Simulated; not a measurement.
# TiSe2: convergence and level of theory in optics

Aim: to see which settings the spectrum of TiSe2 depends on, and what each costs. The cell comes from an older database entry, whose edges can differ from later determinations, mostly by under a per cent.

Method: DFT, PBE, plane-wave PAW, default files, scalar-relativistic, independent-particle optical response without local fields.

### 1. The starting structure

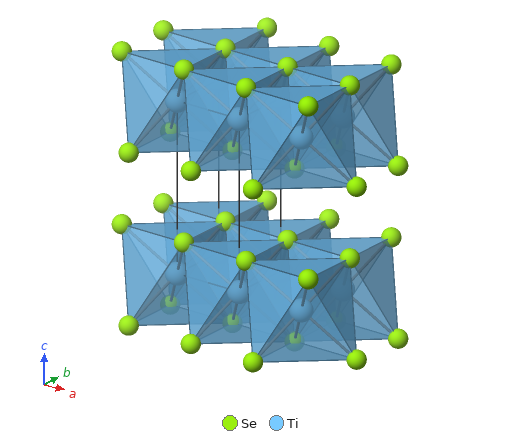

The starting structure, seen slightly off an axis (selenium green, titanium blue). 2×1×1 cells are drawn. Some periodic images of atoms are drawn too.

### 2. Spectrum

The spectrum is a sum over vertical transitions between filled and empty bands at the fixed density, so many empty bands are needed.

The input, input.yaml:

```yaml
crystal:
  lattice:
    - [3.536, 0.0, 0.0]
    - [-1.768, 3.0622658278, 0.0]
    - [0.0, 0.0, 6.004]
  atoms:
    - { symbol: Se, position: [0.6666666667, 0.3333333333, 0.7448] }
    - { symbol: Se, position: [0.3333333333, 0.6666666667, 0.2552] }
    - { symbol: Ti, position: [0.0, 0.0, 0.0] }
kpoints:
  mp_grid: { grid: [10, 10, 5] }
scf:
  occupations: { method: fermi_dirac, width: 0.05 }
hamiltonian:
  xc: pbe
  pseudopotentials: { kind: paw }
output:
  optics:
    e_range: [0, 22]
    de: 0.05
    sigma: 0.2
    drude_damping: 0.1
    nscf_kmesh: { grid: [15, 15, 7] }
    bands: { spectra_wanted_up_to: 22 }
```

Command:

```console
> dft run input.yaml --threads 4 --pin off --max-ram 8192MiB --backend cpu --events-out ev --progress --plain --runs-dir out
```

Numbers of over 12 decimals in the logs are rounded to 6 here.

What it wrote:

```text
[...]
Crystal: 3 atoms, lattice volume = 65.012 Å³
Basis set: ecut = 420 eV, 1287 PW (Γ)
Bands: 27, of which v1, the nominal top of the filled ones, is band 22 counted from 1 (21 counted from 0)
[...]
Space group: P-3m1 (ITA 164), of the structure as read, at distance tolerance 4.0e-5 Å
k-points: 58 of 500
[...]
SCF 1 converged in 9 iterations: F = -13441.176670 eV  dr2 = 4.46e-13
[...]
SCF converged after 9 iterations
Free energy (F): -13441.176670 eV
[...]
Fermi energy:    9.654249 eV
[...]
(head of the table of spectra)
# intraband_term = drude
# n_periodic_directions = 3
# eps1_interband_at_0(xx yy zz xy xz yz) = 53.840959 53.840959 26.582904 0.000000 0.000000 0.000000
# eps1_interband_at_0_completed(xx yy zz) = 53.872145 53.872145 26.614226
# k_sum = mesh_cells
# eps2_relative_error = 0.0002
# drude_weight_relative_error = 0.0066
# eps1_interband_at_0_relative_error = 0.0037
# f_sum_interband_n_eff(xx yy zz) = 20.694526 20.694526 20.871845
# f_sum_interband_n_eff_momentum_only(xx yy zz) = 17.605397 17.605397 17.781225
# fermi_ev = 9.664047
# fermi_mp_grid = 15 15 7
# fermi_mp_shift = 0 0 0
# occupation_method = fermi_dirac
# smearing_width_ev = 5e-2
# drude_damping_ev = 1e-1
# drude_plasma_energy_squared_ev2(xx yy zz xy xz yz) = 7.159796 7.159796 2.989900 0.000000 0.000000 0.000000
# drude_plasma_energy_ev(xx yy zz) = 2.675779 2.675779 1.729133
# f_sum_intraband_n_eff(xx yy zz) = 0.337584 0.337584 0.140974
# f_sum_n_eff(xx yy zz) = 21.032110 21.032110 21.012819 of n_electrons = 44.000000
```

Run time: 3.3 min. Hardware: 4 threads of AMD EPYC 9R45, shared host; peak memory 2.1 GiB.

This step gave:

```
main peak of the optical conductivity above 1 eV, first axis : 9.181 eV
Drude plasma energy, first axis                              : 2.676 eV
bands summed                                                 : 64
spectra valid up to                                          : 33.15 eV
program's estimate of the k-sum error in Im epsilon          : 0.02 %
electrons in the f-sum                                       : 21.03
```

The Im ε has structure finer than the step of the table below, so its rows give means over 2 eV, whole bins alone (the curve runs from 0.3 to 22 eV). Peaks (eV: height): E ∥ x or y 1.3: 34.7, 3.4: 11.8; E ∥ z 1.2: 9.19, 3.6: 14.1, 8.4: 7.13.

Im ε against photon energy; means over each step:

| photon energy (eV) | E ∥ x or y | E ∥ z |
| --- | --- | --- |
| 2 | 16.6 | 7.09 |
| 4 | 10.2 | 11.4 |
| 6 | 3.69 | 5.10 |
| 8 | 3.89 | 5.44 |
| 10 | 4.32 | 4.05 |
| 12 | 2.55 | 2.68 |
| 14 | 1.56 | 1.35 |
| 16 | 0.683 | 0.615 |
| 18 | 0.362 | 0.418 |
| 20 | 0.229 | 0.228 |

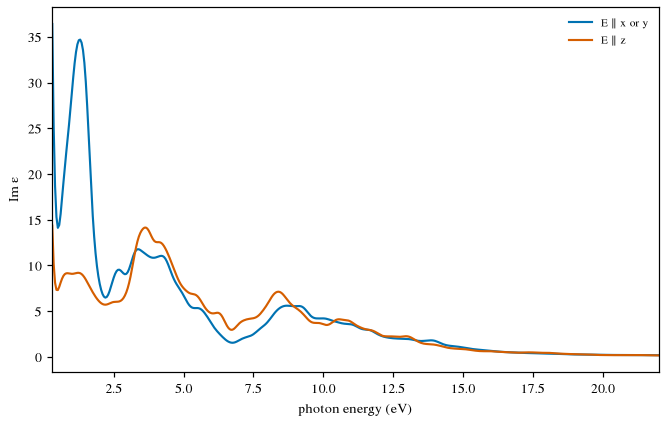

Im ε against photon energy.

### 3. Sum at the mesh points, 14×14×7

How good is the plain sum over mesh points?

Changes to input.yaml since step 2:

```diff
@@ -22,3 +22,4 @@
     drude_damping: 0.1
-    nscf_kmesh: { grid: [15, 15, 7] }
+    nscf_kmesh: { grid: [14, 14, 7] }
+    kdotp_interpolation: "off"
     bands: { spectra_wanted_up_to: 22 }
```

What it wrote:

```text
[...]
Crystal: 3 atoms, lattice volume = 65.012 Å³
Basis set: ecut = 420 eV, 1287 PW (Γ)
Bands: 27, of which v1, the nominal top of the filled ones, is band 22 counted from 1 (21 counted from 0)
[...]
k-points: 58 of 500
[...]
SCF 1 converged in 9 iterations: F = -13441.176670 eV  dr2 = 4.46e-13
[...]
SCF converged after 9 iterations
Free energy (F): -13441.176670 eV
[...]
Fermi energy:    9.654249 eV
[...]
(head of the table of spectra)
# intraband_term = drude
# n_periodic_directions = 3
[...]
# eps1_interband_at_0_completed(xx yy zz) = 42.695389 42.695389 17.541487
# k_sum = mesh_points (output.optics.kdotp_interpolation: off)
# f_sum_interband_n_eff(xx yy zz) = 20.690013 20.690013 20.823177
# f_sum_interband_n_eff_momentum_only(xx yy zz) = 17.619178 17.619178 17.748473
# fermi_ev = 9.659623
# fermi_mp_grid = 14 14 7
# fermi_mp_shift = 0 0 0
# occupation_method = fermi_dirac
# smearing_width_ev = 5e-2
# intraband_participation_number = 87.240555 of 1372 mesh points
# intraband_mesh_spread = 1.176939
# drude_damping_ev = 1e-1
[...]
# drude_plasma_energy_ev(xx yy zz) = 2.133324 2.133324 0.932372
# intraband_mesh_error_estimate(xx yy zz lowest highest) = -0.345991 -0.345991 -0.732167 -0.732167 -0.345991
# f_sum_intraband_n_eff(xx yy zz) = 0.214583 0.214583 0.040988
# f_sum_n_eff(xx yy zz) = 20.904636 20.904636 20.864165 of n_electrons = 44.000000
```

It took 8 s on 4 threads; peak memory 0.99 GiB; 29 s of CPU time.

This step gave:

- Drude plasma energy, first axis: 2.133 eV
- spectra valid up to: 33.43 eV
- electrons in the f-sum: 20.90

The sum runs over mesh points 0.15 Å⁻¹ apart with no interpolation, so peaks are partly noise of the mesh, and the Drude plasma energy, a sum over the Fermi surface, isn't converged.

The Im ε, E ∥ x or y has structure finer than the step of the table below, so its rows give means over 2 eV, whole bins alone (the curve runs from 0.3 to 22 eV). Peaks (eV: height): base run 1.3: 34.7, 3.4: 11.8; sum at the mesh points, 14×14×7 1.2: 35.0, 3.4: 11.6, 9.2: 6.15.

The runs together, line E ∥ x or y. Table of Im ε, E ∥ x or y by photon energy; means over each step:

| photon energy (eV) | base run | sum at the mesh points, 14×14×7 |
| --- | --- | --- |
| 2 | 16.6 | 16.3 |
| 4 | 10.2 | 10.2 |
| 6 | 3.69 | 3.70 |
| 8 | 3.89 | 3.86 |
| 10 | 4.32 | 4.37 |
| 12 | 2.55 | 2.55 |
| 14 | 1.56 | 1.55 |
| 16 | 0.683 | 0.681 |
| 18 | 0.362 | 0.357 |
| 20 | 0.229 | 0.228 |

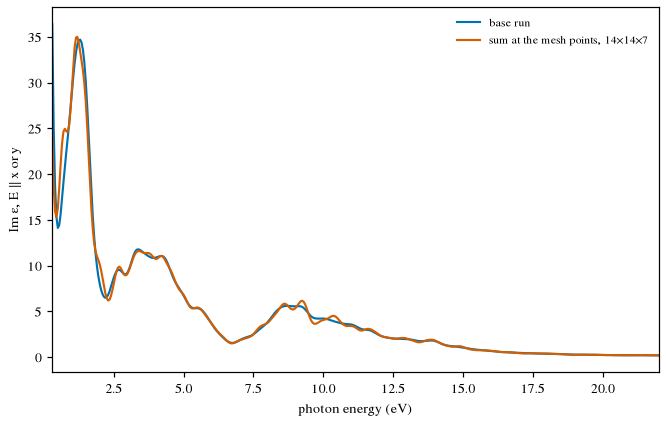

Im ε, E ∥ x or y, plotted against photon energy.

The Drude plasma energy along the first axis goes from 2.68 to 2.13 eV, in 4.1 % of the base run's time.

### 4. Norm-conserving files

The geometry of step 2 again, with the potentials and the cutoff changed.

Another family of potentials for the same physics.

This step: DFT, PBE, plane waves, norm-conserving files, scalar-relativistic, independent-particle optical response without local fields.

Changes to input.yaml since step 3:

```diff
@@ -15,3 +15,3 @@
   xc: pbe
-  pseudopotentials: { kind: paw }
+  pseudopotentials: { kind: nc }
 output:
@@ -22,4 +22,3 @@
     drude_damping: 0.1
-    nscf_kmesh: { grid: [14, 14, 7] }
-    kdotp_interpolation: "off"
+    nscf_kmesh: { grid: [15, 15, 7] }
     bands: { spectra_wanted_up_to: 22 }
```

The cutoff isn't typed and follows the default for these files.

What it wrote:

```text
[...]
Crystal: 3 atoms, lattice volume = 65.012 Å³
Basis set: ecut = 1170.089609 eV, 5829 PW (Γ)
Bands: 27, of which v1, the nominal top of the filled ones, is band 22 counted from 1 (21 counted from 0)
[...]
k-points: 58 of 500
[...]
SCF 1 converged in 8 iterations: F = -8219.680390 eV  dr2 = 9.53e-8
[...]
SCF converged after 8 iterations
Free energy (F): -8219.680390 eV
[...]
Fermi energy:    10.071667 eV
[...]
(head of the table of spectra)
# intraband_term = drude
# n_periodic_directions = 3
[...]
# eps1_interband_at_0_completed(xx yy zz) = 53.578532 53.578532 26.664195
# k_sum = mesh_cells
# eps2_relative_error = 0.0003
# drude_weight_relative_error = 0.0082
# eps1_interband_at_0_relative_error = 0.0037
# f_sum_interband_n_eff(xx yy zz) = 23.003559 23.003559 23.158811
# f_sum_interband_n_eff_momentum_only(xx yy zz) = 24.842781 24.842781 25.021588
# fermi_ev = 10.080894
# fermi_mp_grid = 15 15 7
# fermi_mp_shift = 0 0 0
# occupation_method = fermi_dirac
# smearing_width_ev = 5e-2
# drude_damping_ev = 1e-1
[...]
# drude_plasma_energy_ev(xx yy zz) = 2.674311 2.674311 1.755698
# f_sum_intraband_n_eff(xx yy zz) = 0.337214 0.337214 0.145338
# f_sum_n_eff(xx yy zz) = 23.340772 23.340772 23.304149 of n_electrons = 44.000000
```

It took 3.5 min on 4 threads; peak memory 3.5 GiB.

This step gave:

| Quantity | Value |
| --- | --- |
| main peak of the optical conductivity above 1 eV, first axis | 9.180 eV |
| centre of weight of the strongest loss peak in the window | 19.25 eV |
| Drude plasma energy, first axis | 2.674 eV |
| spectra valid up to | 33.17 eV |
| program's estimate of the k-sum error in Im epsilon | 0.03 % |
| electrons in the f-sum | 23.34 |

The Im ε, E ∥ x or y has structure finer than the step of the table below, so its rows give means over 2 eV, whole bins alone (the curve runs from 0.3 to 22 eV). Peaks (eV: height): base run 1.3: 34.7, 3.4: 11.8; norm-conserving files 1.3: 34.5, 3.4: 11.7.

The runs together, line E ∥ x or y. Table of Im ε, E ∥ x or y by photon energy; means over each step:

| photon energy (eV) | base run | norm-conserving files |
| --- | --- | --- |
| 2 | 16.6 | 16.5 |
| 4 | 10.2 | 10.2 |
| 6 | 3.69 | 3.70 |
| 8 | 3.89 | 3.86 |
| 10 | 4.32 | 4.26 |
| 12 | 2.55 | 2.49 |
| 14 | 1.56 | 1.52 |
| 16 | 0.683 | 0.657 |
| 18 | 0.362 | 0.340 |
| 20 | 0.229 | 0.213 |

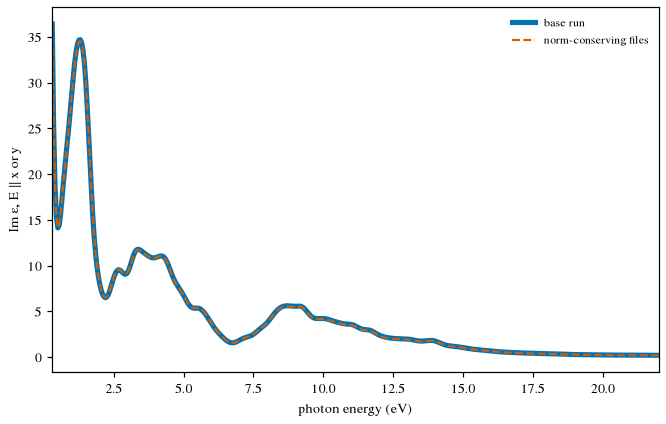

Im ε, E ∥ x or y, plotted against photon energy.

The conductivity's main peak above 1 eV stays at 9.18 eV and the Drude plasma energy along the first axis hardly moves (2.676 to 2.674 eV), at about the same cost.

### 5. All-electron LAPW

The same functional with all electrons and no frozen core.

This step: DFT, PBE, all-electron LAPW, scalar-relativistic, independent-particle optical response without local fields.

Changes to input.yaml since step 4:

```diff
@@ -15,3 +15,3 @@
   xc: pbe
-  pseudopotentials: { kind: nc }
+  pseudopotentials: { kind: all_electron, lapw: {} }
 output:
```

What it wrote:

```text
[...]
Crystal: 3 atoms, lattice volume = 65.012 Å³
Basis set: ecut = 315.094524 eV, 809 PW (Γ), exchange–correlation at level 2
Bands: 40, of which v1, the nominal top of the filled ones, is band 33 counted from 1 (32 counted from 0)
[...]
k-points: 58 of 500
[...]
SCF 1 converged in 11 iterations: F = -155488.015183 eV  dr2 = 3.24e-13
[...]
SCF converged after 11 iterations
Free energy (F): -155488.015183 eV
[...]
Fermi energy:    10.206467 eV
[...]
(head of the table of spectra)
# intraband_term = drude
# n_periodic_directions = 3
[...]
# f_sum_interband_n_eff(xx yy zz) = 22.611520 22.611520 22.746736
# fermi_ev = 10.214345
# fermi_mp_grid = 15 15 7
# fermi_mp_shift = 0 0 0
# occupation_method = fermi_dirac
# smearing_width_ev = 5e-2
# intraband_participation_number = 96.850498 of 1575 mesh points
# intraband_mesh_spread = 1.984826
# drude_damping_ev = 1e-1
[...]
# drude_plasma_energy_ev(xx yy zz) = 2.274070 2.274070 0.907802
[...]
# f_sum_intraband_n_eff(xx yy zz) = 0.243831 0.243831 0.038856
# f_sum_n_eff(xx yy zz) = 22.855388 22.855388 22.785592 of n_electrons = 66.000000
# n_bands = 77
# n_bands_set_by = photon_energy
# valid_up_to_ev = 35.160712
```

Run time: 23 s. Hardware: 4 threads; peak memory 1.1 GiB; 87 s of CPU time.

Read-outs, printed or worked out from the files:

```
Drude plasma energy, first axis : 2.274 eV
bands summed                    : 77
spectra valid up to             : 35.16 eV
electrons in the f-sum          : 22.86
```

The sum runs over mesh points 0.15 Å⁻¹ apart with no interpolation, so peaks are partly noise of the mesh, and the Drude plasma energy, a sum over the Fermi surface, isn't converged.

The Im ε, E ∥ x or y has structure finer than the step of the table below, so its rows give means over 1 eV, whole bins alone (the curve runs from 0.3 to 22 eV). Peaks (eV: height): base run 1.3: 34.7, 3.4: 11.8; all-electron LAPW 1.1: 33.9, 3.4: 11.7, 9.2: 6.20.

The runs together, line E ∥ x or y. The Im ε, E ∥ x or y by photon energy; means over each step:

| photon energy (eV) | base run | all-electron LAPW |
| --- | --- | --- |
| 1 | 26.8 | 27.4 |
| 2 | 12.0 | 11.9 |
| 3 | 10.1 | 10.1 |
| 4 | 10.9 | 10.9 |
| 5 | 6.88 | 6.91 |
| 6 | 3.69 | 3.70 |
| 7 | 1.91 | 1.91 |
| 8 | 3.91 | 3.92 |
| 9 | 5.44 | 5.52 |
| 10 | 4.16 | 4.16 |
| 11 | 3.45 | 3.36 |
| 12 | 2.47 | 2.50 |
| 13 | 1.92 | 1.92 |
| 14 | 1.62 | 1.62 |
| 15 | 1.03 | 1.02 |
| 16 | 0.664 | 0.679 |
| 17 | 0.461 | 0.456 |
| 18 | 0.363 | 0.364 |
| 19 | 0.274 | 0.279 |
| 20 | 0.224 | 0.223 |
| 21 | 0.205 | 0.206 |

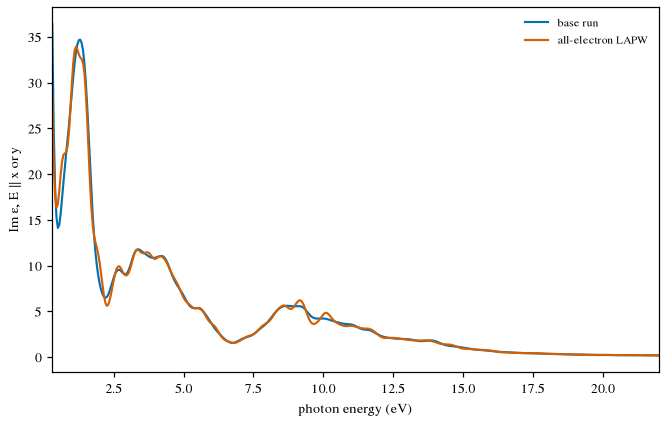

Im ε, E ∥ x or y against photon energy.

The Drude plasma energy along the first axis goes from 2.68 to 2.27 eV, in 12 % of the base run's time. Part of this change is the error of a sum at mesh points without interpolation, not the method.

### 6. Runs side by side

Times are for 4 threads of AMD EPYC 9R45, shared host. The runs compared:

| no. | run | Drude plasma energy, first axis (eV) | time | memory (GiB) |
| --- | --- | --- | --- | --- |
| 1 | spectrum | 2.676 | 3.3 min | 2.1 |
| 2 | sum at the mesh points, 14×14×7 (k not converged) | 2.133 | 8 s | 0.99 |
| 3 | norm-conserving files | 2.674 | 3.5 min | 3.5 |
| 4 | all-electron LAPW (k not converged) | 2.274 | 23 s | 1.1 |

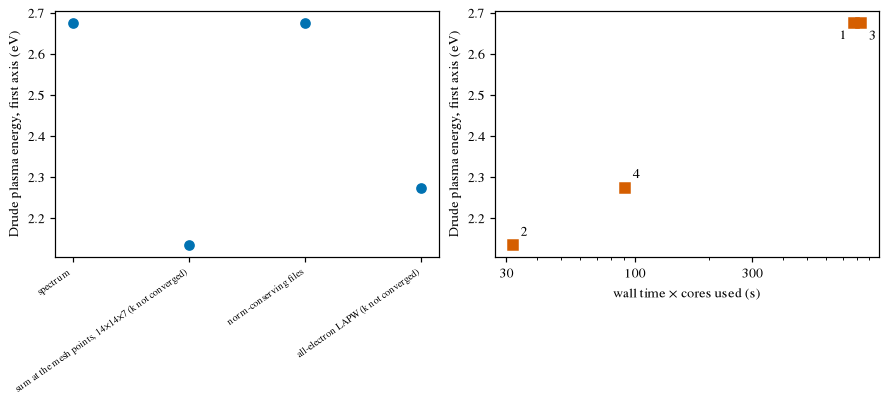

The series as plots; the last panel sets the first result against cost, with the runs numbered as in the table.

### 7. Results

```yaml
main_peak_of_the_optical_conductivity_above_1_ev_first_axis: 9.18 eV
drude_plasma_energy_first_axis: 2.68 eV
```

In words: The Drude plasma energy along the first axis moves most in “sum at the mesh points, 14×14×7” (-20 %) and “all-electron LAPW” (-15 %, partly through the sum over k). It changes by under 1 % in “norm-conserving files”. Along x the bare Drude plasma energy is 2.7 eV; Re ε first rises through zero at 0.47 eV, far lower, because interband transitions screen the carriers. Im ε is 15 there, so the loss peak at that energy is weak. Across the runs of step 6 the Drude plasma energy, first axis runs from 2.13 eV (sum at the mesh points, 14×14×7 (k not converged)) to 2.68 eV (spectrum), while the wall time spans a factor of 26. In the base run ε includes the program's bounded estimate of what the bands above those summed add. The carriers' damping of 0.1 eV is typed, not computed; at 0.8 eV the carriers give 6 % of Im ε along the first axis; the rest comes from the sum over bands, which at low energy also holds close bands and the noise of the mesh. The run has no spin polarisation; magnetic order or correlation, untested here, could change the spectrum. The Fermi-Dirac width of 0.05 eV acts as an electron temperature of 580 K in the carriers' term.

[Logs are printed without paths, hosts, clocks, repeated set-up lines and the standing remarks that a program may print on its own settings, such as how far it seeks lower states.]

[Hosts, paths, dates, database ids (printed as entryN), source tags and the programs' standing remarks are cut or masked in the printed files.]
